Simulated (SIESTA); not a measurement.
# HfOs: 7 runs along one coordinate

System: HfOs (Pm-3m, 2 atoms in the cell).
Method: Kohn-Sham DFT of a periodic cell, PBE, PseudoDojo 0.4 standard, converted to PSML, no spin polarisation (SIESTA 5.4.2).

The 7 runs differ only in the geometry, by an even scaling of the cell at fixed fractional positions. The structure derives from an entry of the Crystallography Open Database.

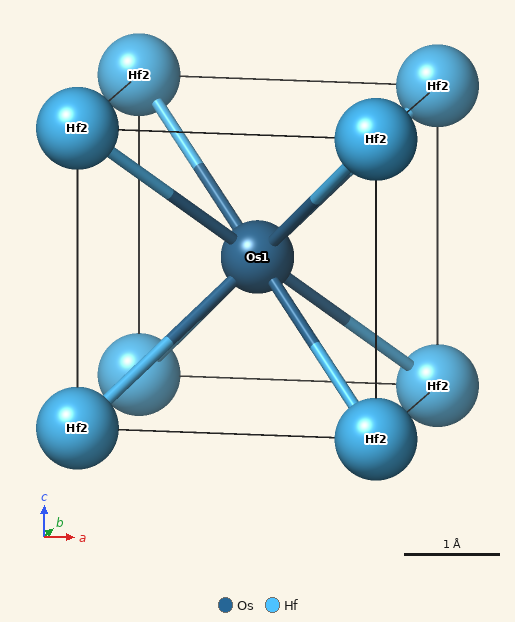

Figure 1. The structure of run 4 (ball-and-stick view of the cell of the calculation, seen slightly off an axis; atoms are numbered from 1 in the order of the input).

**Input of run 4**
```
SystemName                      HfOs
SystemLabel                     HfOs
NumberOfSpecies                 2
NumberOfAtoms                   2
%block ChemicalSpeciesLabel
  1  76 Os
  2  72 Hf
%endblock ChemicalSpeciesLabel

LatticeConstant                 1.0 Ang
%block LatticeVectors
     3.2390000000     0.0000000000     0.0000000000
     0.0000000000     3.2390000000     0.0000000000
     0.0000000000     0.0000000000     3.2390000000
%endblock LatticeVectors
AtomicCoordinatesFormat         Ang
%block AtomicCoordinatesAndAtomicSpecies
     1.6195000000     1.6195000000     1.6195000000  1
     0.0000000000     0.0000000000     0.0000000000  2
%endblock AtomicCoordinatesAndAtomicSpecies

%block kgrid.MonkhorstPack
    8   0   0  0.0
    0   8   0  0.0
    0   0   8  0.0
%endblock kgrid.MonkhorstPack
XC.Functional                   GGA
XC.Authors                      PBE
PAO.BasisSize                   DZP
PAO.EnergyShift                 0.002 Ry
Mesh.Cutoff                     800 Ry
OccupationFunction              FD
ElectronicTemperature           0.05 eV
MaxSCFIterations                120
SCF.MustConverge                false
SCF.Mixer.Method                Pulay
SCF.Mixer.Weight                0.25
SCF.Mixer.History               8
SCF.DM.Tolerance                5.0e-05
SCF.H.Tolerance                 1.0e-03 eV
WriteForces                     true
Charge.Mulliken                 end
Charge.Hirshfeld                end
Charge.Voronoi                  end
SaveRho                         true
SaveElectrostaticPotential      true
```

Command:
```bash
siesta HfOs.fdf > HfOs.out 2>&1
```

Run 5 has the same physical settings and fractional positions; its lattice vectors (Å) are:
```
   3.260451    0.000000    0.000000
   0.000000    3.260451    0.000000
   0.000000    0.000000    3.260451
```

**Results, with one run withheld**

```tsv
run	volume per atom (Å³)	free energy per atom, from the lowest run given (meV)	pressure (GPa)
1	15.971	98.36	24.03
2	16.311	54.60	17.42
3	16.651	24.07	11.47
4	16.990	5.56	6.11
5	17.330	?	?
6	17.670	0.00	−3.11
7	18.010	10.78	−7.00
```

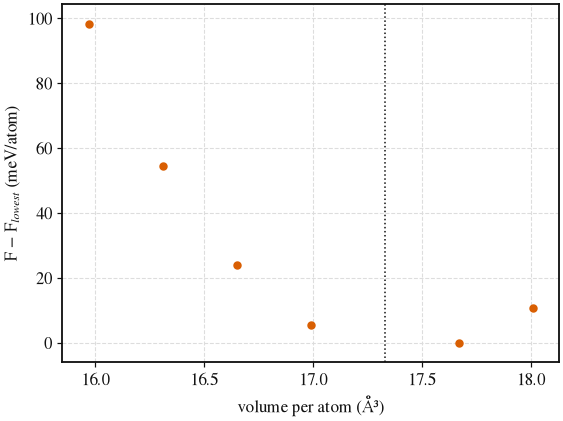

Figure 2. Free energy per atom of the runs given; the dotted line marks run 5.

Fit the runs given and predict run 5.

A cubic polynomial in V^(−2/3) (the Birch–Murnaghan form), fitted to the 6 runs given, misses them by at most 0.05 meV per atom. With x = V^(−2/3) − 0.15180 Å⁻², it reads F = 9.0466 + 7651.8 x + 1.275e+06 x² + 1.1674e+06 x³ (meV per atom). At run 5 it gives −2.10 meV per atom, and the run itself gives −2.09. The slope of the fit gives a pressure −dF/dV of 1.25 GPa there, and the run prints 1.22 GPa. The fit has its minimum at 17.424 Å³ per atom, where V d²F/dV² gives 229 GPa: the bulk modulus at this level, since symmetry fixes the shape and the positions.

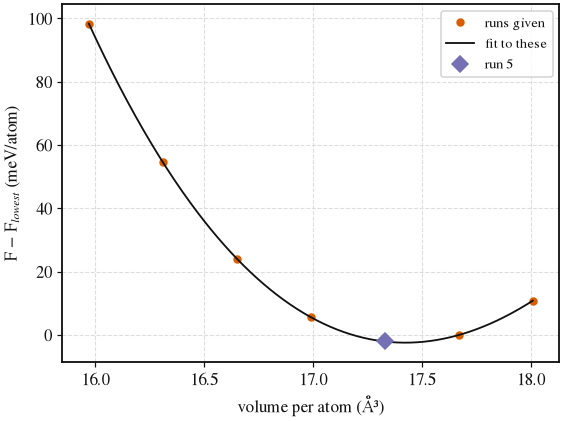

Figure 3. The fit and the withheld run.

**Some lines of the output (run 5)**
```
[...]
outcell: Cell volume (Ang**3)        :     34.6604
stepf: Fermi-Dirac step function
siesta: Etot    =     -4288.962967
siesta: FreeEng =     -4288.966129
        iscf     Eharris(eV)        E_KS(eV)     FreeEng(eV)     dDmax    Ef(eV) dHmax(eV)
siesta: E_KS(eV) =            -4289.3714
siesta: E_KS - E_eggbox =     -4289.3714
siesta: Etot    =     -4289.371431
siesta: FreeEng =     -4289.374035
siesta:         Fermi =      -4.914330
siesta: Cell volume =         34.660356 Ang**3
    Orbital volume contribution        =           2.831091 eV
```

Notes: Points of doubt noted for this run: mulliken charges of long orbitals. Spin–orbit coupling is left out, which matters for Hf and Os. With a small basis of atomic orbitals these values can differ much from converged plane-wave results.

Time and hardware: 7 timed runs behind this (PBE single point; inputs of 2 atoms) needed 93 s to 1.8 min of wall time each (median 1.7 min), on one thread of Arm Neoverse V1. The hosts were shared with other jobs, which can slow a run.
